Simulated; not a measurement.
# Single-point calculation of Al₂ZnTe₄

System: Al₂ZnTe₄ (I-4, 7 atoms in the cell).
Method: DFT r2SCAN, scalar-relativistic, plane waves, PAW, no spin polarisation.

The structure derives from an entry of the Crystallography Open Database. Figures and captions count atoms from 1; the log counts them from 0 in places.

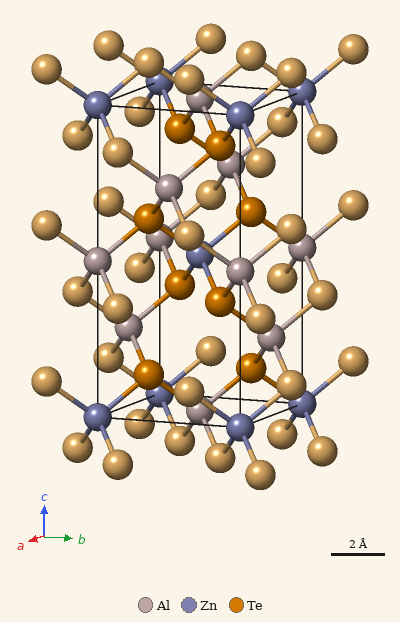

**Figure 1.** The structure as given in the input (ball-and-stick view of the cell 2 times as large as that of the calculation, set on its symmetry axes, seen slightly off an axis; neighbours outside the cell are drawn fainter). An atom can appear more than once, as a periodic image. Near neighbours in the periodic cell (some may lie outside the picture): Al has 4 Te at 2.58 Å; Zn has 4 Te at 2.58 Å; Te has 2 Al at 2.58 Å and 1 Zn at 2.58 Å.

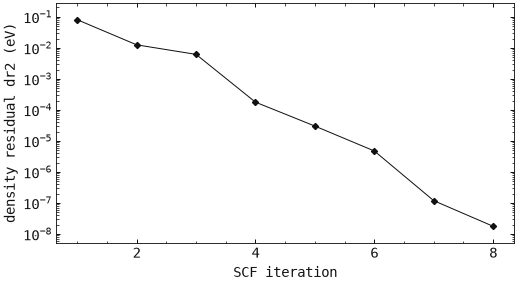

**Figure 2.** Convergence of the self-consistent field: density residual dr2 against the SCF iteration. The residual falls at every step.

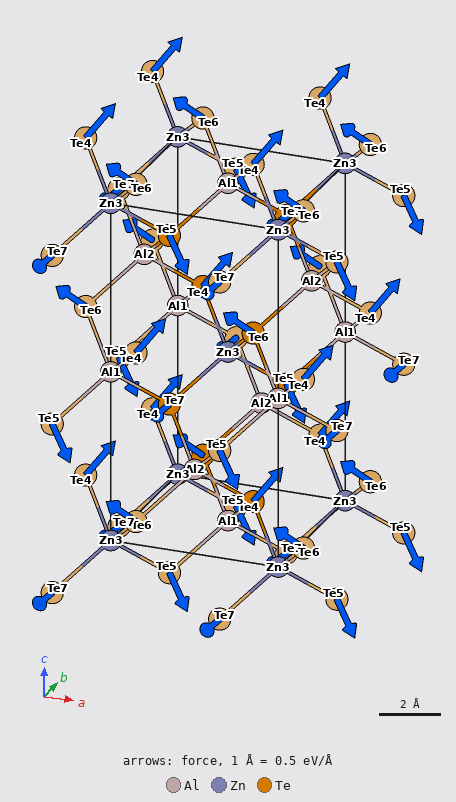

**Figure 3.** Forces on the atoms as blue arrows (ball-and-stick view of the cell 2 times as large as that of the calculation, set on its symmetry axes, seen at an oblique angle; neighbours outside the cell are drawn fainter; atoms are numbered from 1 in the order of the input). The largest act on all 4 Te atoms (0.76 eV/Å). The geometry is not a stationary point of this energy.

The input that produced these results follows, with the program's output.

### The input
```yaml
crystal:
  lattice:
    - [5.916, 0.0, 0.0]
    - [0.0, 5.916, 0.0]
    - [-2.958, -2.958, 6.025]
  atoms:
    - { symbol: Al, position: [0.5, 0.5, 0.0] }
    - { symbol: Al, position: [0.25, 0.75, 0.5] }
    - { symbol: Zn, position: [0.0, 0.0, 0.0] }
    - { symbol: Te, position: [0.375, 0.375, 0.25] }
    - { symbol: Te, position: [0.125, 0.625, 0.75] }
    - { symbol: Te, position: [0.875, 0.875, 0.25] }
    - { symbol: Te, position: [0.625, 0.125, 0.75] }
basis:
  ecutwfc: 500
  fft_grid_basis: typed
kpoints:
  mp_grid: { grid: [6, 6, 6] }
hamiltonian:
  xc: r2scan
  pseudopotentials: { kind: paw }
scf:
  occupations: { method: gaussian, width: 0.05 }
output:
  forces: true
  stress: true
  eigenvalues: true
  bader: true
  write_density: true
  volumetric_format: npy
  elf: true
```

Command:
```bash
dft run input.yaml --threads 2 --pin off --max-ram 4096MiB --backend cpu --events-out ev --progress --plain --runs-dir out
```

### What the program printed
```
Engine: dft, aarch64-unknown-linux-gnu
Pseudopotentials: kind: paw
Pseudopotential: Al, paw, valence charge 3, recommended cutoff 500 eV (meta_gga), Al.paw
Pseudopotential: Zn, paw, valence charge 12, recommended cutoff 500 eV (meta_gga), Zn.paw
Pseudopotential: Te, paw, valence charge 16, recommended cutoff 500 eV (meta_gga), Te.paw
Functional definition: r2SCAN
  parameter k0 = 0.174
  parameter k1 = 0.065
  parameter a1 = 4.9479
  exchange = r2scan_x(k0 = k0, k1 = k1, a1 = a1)
  correlation = r2scan_c
Crystal: 7 atoms, lattice volume = 210.869 Å³
Basis set: ecut = 500 eV, 5381 PW (Γ), exchange–correlation on 180×180×216 points (64 copies of the dense FFT grid, shifted against one another)
Bands: 50, of which v1, the nominal top of the filled ones, is band 41 counted from 1 (40 counted from 0)
Symmetry: 4 space group operations
Space group: I-4 (ITA 82), of the structure as read, at distance tolerance 6.0e-5 Å
k-points: 36 of 216 (time reversal used)
Non-local potential: Al, projectors of the file, l = 0: 2, l = 1: 2, l = 2: 1
Non-local potential: Zn, projectors of the file, l = 0: 2, l = 1: 2, l = 2: 3, l = 3: 1
Non-local potential: Te, projectors of the file, l = 0: 2, l = 1: 2, l = 2: 2, l = 3: 2
PAW form: soft (Blöchl's): semilocal exchange-correlation on the pseudo side does not see the compensation charge
PAW frozen core: Al, regenerated for the run's functional (the file was generated under x = pbe(κ = 0.804, μ = 0.2195149727645171), c = pbe(β = 0.06672455060314922))
PAW frozen core: Zn, regenerated for the run's functional (the file was generated under x = pbe(κ = 0.804, μ = 0.2195149727645171), c = pbe(β = 0.06672455060314922))
PAW frozen core: Te, regenerated for the run's functional (the file was generated under x = pbe(κ = 0.804, μ = 0.2195149727645171), c = pbe(β = 0.06672455060314922))
PAW one-centre angular grid: Al, 302 points (default); XC on 160 Gauss nodes
PAW one-centre angular grid: Zn, 590 points (default); XC on 261 of its mesh's 2673 points in the sphere
PAW one-centre angular grid: Te, 590 points (default); XC on 160 Gauss nodes
Initial density: superposition of atomic densities (neutral atoms: chi_scale 0, normalization atom), corrected by the library's trained network
Initial wavefunctions: pseudopotential atomic-orbital guess
Functional: x = r2scan, c = r2scan; τ floored in thin density (d = 2e-4 eV/Å³)
SCF iter   1: F=—  HF=-32389.524786 eV  |F-HF|=—  |Δ(HF+E_count)|=         —  Δρ=7.06e-3  dr2=8.07e-2  dr2_τ=1.80e-2  ethr=1.77e-3  ⟨swp⟩=9.2  Hψ=8105  notcnv=0  defer=6
preconditioner: auto → Resta (q_TF=auto, 2.331 Å⁻¹)  ε∞=3.8  [insulator: Δε(μ)=2.258 eV  Ē_g=9.821 eV  σ=0.050 eV  W_gap=1.00  n_scr=36 (ndim 8)  ℏωp=16.6 eV  f_vac=0.034  D(μ)=0.00/eV (n_scr^D=0)  ε∞_Penn≈3.8]
SCF iter   2: F=—  HF=-32389.572362 eV  |F-HF|=—  |Δ(HF+E_count)|=   4.76e-2  Δρ=1.83e-3  dr2=1.25e-2  dr2_τ=2.48e-4  ethr=9.84e-5  ⟨swp⟩=2.2  Hψ=2972  notcnv=0  defer=120
SCF iter   3: F=—  HF=-32389.569171 eV  |F-HF|=—  |Δ(HF+E_count)|=   3.19e-3  Δρ=1.80e-3  dr2=6.15e-3  dr2_τ=4.83e-5  ethr=1.53e-5  ⟨swp⟩=2.0  Hψ=2460  notcnv=0  defer=120
SCF iter   4: F=—  HF=-32389.568362 eV  |F-HF|=—  |Δ(HF+E_count)|=   8.09e-4  Δρ=3.19e-4  dr2=1.77e-4  dr2_τ=5.80e-6  ethr=7.50e-6  ⟨swp⟩=2.0  Hψ=2354  notcnv=0  defer=120
SCF iter   5: F=—  HF=-32389.568400 eV  |F-HF|=—  |Δ(HF+E_count)|=   3.74e-5  Δρ=1.16e-4  dr2=3.00e-5  dr2_τ=5.95e-7  ethr=2.16e-7  ⟨swp⟩=3.0  Hψ=3600  notcnv=0  defer=120
SCF iter   6: F=—  HF=-32389.568390 eV  |F-HF|=—  |Δ(HF+E_count)|=   9.59e-6  Δρ=4.28e-5  dr2=4.72e-6  dr2_τ=3.84e-8  ethr=3.66e-8  ⟨swp⟩=3.0  Hψ=3298  notcnv=0  defer=120
SCF iter   7: F=—  HF=-32389.568392 eV  |F-HF|=—  |Δ(HF+E_count)|=   1.59e-6  Δρ=7.00e-6  dr2=1.18e-7  dr2_τ=1.61e-9  ethr=5.76e-9  ⟨swp⟩=3.0  Hψ=3156  notcnv=0  defer=120
SCF iter   8: F=-32389.568392 eV  HF=-32389.568392 eV  |F-HF|=3.83e-9  |Δ(HF+E_count)|=   1.22e-7  Δρ=2.47e-6  dr2=1.76e-8  dr2_τ=1.30e-10  ethr=1.22e-10  ⟨swp⟩=12.1  Hψ=8495  notcnv=0
SCF 1 converged in 8 iterations: F = -32389.568392 eV  dr2 = 1.76e-8
  greatest PAW one-centre occupation: 0.997 electrons in one spin orbital (limit 2), on the Te atom at site 5 (counted from 0), in its partial waves of l = 2
SCF converged after 8 iterations
Free energy (F): -32389.568392 eV
Harris-Foulkes:  -32389.568392 eV  (|F-HF|=3.83e-9)
Internal energy: -32389.568392 eV  (E = F + TS)
E sigma→0 (E₀):  -32389.568392 eV
Fermi energy:    7.262210 eV
--- Per-component energies (eV) ---
  E_band       = -1188.076130
  E_kinetic    = 901.549163
  E_local      = -8181.334305  (includes V_loc(G=0)·N_el)
  E_nonlocal   = -602.998070
  E_hartree    = 4605.592750
  E_xc         = -659.415739
  E_vxc        = -563.836249  (∫ρ·V_xc dr)
  E_paw        = -21543.365383  (= ΣΔE_a)
  E_vpaw       = -1985.242273  (= ΣTr[D̂ρ^β])
  E_aug_tail   = -0.000208  (compensation charges beyond the density's cutoff)
  E_vtau       = 32.604486  (kinetic-family band-sum trace: ∫τ·v_τ [+ j·A + Jᵃ·Aᵃ] dr)
  E_ewald      = -6910.433186
  E_core_change = 0.836587  (= ΣΔE_core)
  E_smearing   = -0.000000  (= −TS)
  E_closure    = 0.000000  (closes the sum)
  Σ components = -32389.568392   (vs F -32389.568392, Δ=0.00e0)
--- Forces (eV/Å), atoms counted from 1 ---
  atom   1  Al    -0.00000000     0.00000000     0.00000000
  atom   2  Al     0.00000000    -0.00000000     0.00000000
  atom   3  Zn     0.00000000     0.00000000     0.00000000
  atom   4  Te     0.46206409    -0.35102952     0.49475847
  atom   5  Te    -0.35102952    -0.46206409    -0.49475847
  atom   6  Te    -0.46206409     0.35102952     0.49475847
  atom   7  Te     0.35102952     0.46206409    -0.49475847
  max |Σ_I F_I| component: 1.67e-16 eV/Å
--- Stress (GPa, compression-positive) ---
        3.807959       0.000004      -0.000000
       -0.000004       3.807959       0.000000
       -0.000000       0.000000       2.894571
  P = ⅓ Tr σ = 3.5035 GPa (35.035 kbar)
--- Band table (eV; the first three rows and the last of 36) ---
  k-point 0: bands = ["-30.6782", "-30.6774", "-30.6764", "-30.6764", "-30.6740", "-30.6738", "-30.6723", "-30.6723", "-30.5834", "-30.5829", "-30.5820", "-30.5820", "-30.5657", "-30.5653", "-30.5653", "-30.5652", "-30.5439", "-30.5436", "-30.5420", "-30.5420", "-6.1731", "-4.6122", "-4.5459", "-4.5459", "-0.8356", "-0.7930", "-0.7764", "-0.7764", "-0.7546", "0.1320", "0.7372", "2.6467", "2.9690", "2.9690", "3.2329", "3.2459", "4.3569", "4.3569", "5.9977", "6.1179", "6.1179", "8.4800", "8.6136", "9.6510", "10.5319", "10.5319", "10.7985", "11.1130", "11.1130", "11.2187"]
  k-point 1: bands = ["-30.6783", "-30.6775", "-30.6764", "-30.6764", "-30.6741", "-30.6735", "-30.6723", "-30.6723", "-30.5834", "-30.5829", "-30.5820", "-30.5820", "-30.5657", "-30.5653", "-30.5653", "-30.5652", "-30.5444", "-30.5432", "-30.5420", "-30.5420", "-6.0975", "-4.7594", "-4.5490", "-4.5490", "-0.8692", "-0.7906", "-0.7806", "-0.7806", "-0.7569", "0.3363", "0.6976", "2.7996", "2.8755", "3.0590", "3.0590", "3.7400", "4.4094", "4.4094", "5.4943", "5.9570", "5.9570", "8.6692", "8.9222", "9.5777", "9.8614", "9.8614", "10.0637", "10.7148", "11.4923", "11.4923"]
  k-point 2: bands = ["-30.6786", "-30.6776", "-30.6763", "-30.6763", "-30.6741", "-30.6731", "-30.6724", "-30.6724", "-30.5834", "-30.5830", "-30.5820", "-30.5820", "-30.5658", "-30.5653", "-30.5653", "-30.5651", "-30.5448", "-30.5427", "-30.5421", "-30.5421", "-5.8813", "-5.1074", "-4.5552", "-4.5552", "-0.9016", "-0.7972", "-0.7887", "-0.7887", "-0.7613", "0.4323", "0.9843", "2.5956", "3.2217", "3.2696", "3.2696", "4.1984", "4.4989", "4.4989", "4.6586", "5.6651", "5.6651", "8.8325", "8.9338", "8.9812", "8.9812", "9.2694", "9.4599", "10.8869", "11.9396", "12.3218"]
  k-point 35: bands = ["-30.6778", "-30.6772", "-30.6767", "-30.6764", "-30.6739", "-30.6735", "-30.6729", "-30.6725", "-30.5832", "-30.5830", "-30.5820", "-30.5820", "-30.5659", "-30.5654", "-30.5652", "-30.5650", "-30.5431", "-30.5430", "-30.5429", "-30.5427", "-5.1809", "-5.1642", "-4.9977", "-4.8034", "-0.8643", "-0.8147", "-0.7978", "-0.7718", "-0.7409", "0.5438", "0.7386", "1.0447", "2.4737", "3.5239", "4.0422", "4.2863", "4.6797", "4.9946", "5.1811", "5.8043", "5.9685", "8.8279", "9.4628", "9.4715", "10.7627", "10.8726", "10.9744", "11.1782", "11.6531", "12.1196"]
--- Bader charges: 7 sites ---
  site symbol  charge [e]  shift [e]
     0     Al      2.0511     0.0013
     1     Al      2.0510     0.0014
     2     Zn      0.5859     0.0019
     3     Te     -1.1720     0.0002
     4     Te     -1.1720     0.0002
     5     Te     -1.1720     0.0002
     6     Te     -1.1720     0.0002
  estimated error of the sums over rays = 4.2e-4 e
```

### Key numbers

- outcome: converged
- space group (tolerance 0.01 Å): I-4 (82)
- electrons treated: 82
- free energy: −32389.5684 eV
- Fermi energy: 7.262 eV
- gap on the k-point mesh: 2.29 eV
- pressure: 3.50 GPa
- largest force (length of the vector): 0.763 eV/Å
- hardware: 2 threads of Arm Neoverse N1, 98 GiB of memory available, shared host
- wall time: 2.5 min (CPU time 5 min)
- peak memory: 0.99 GiB
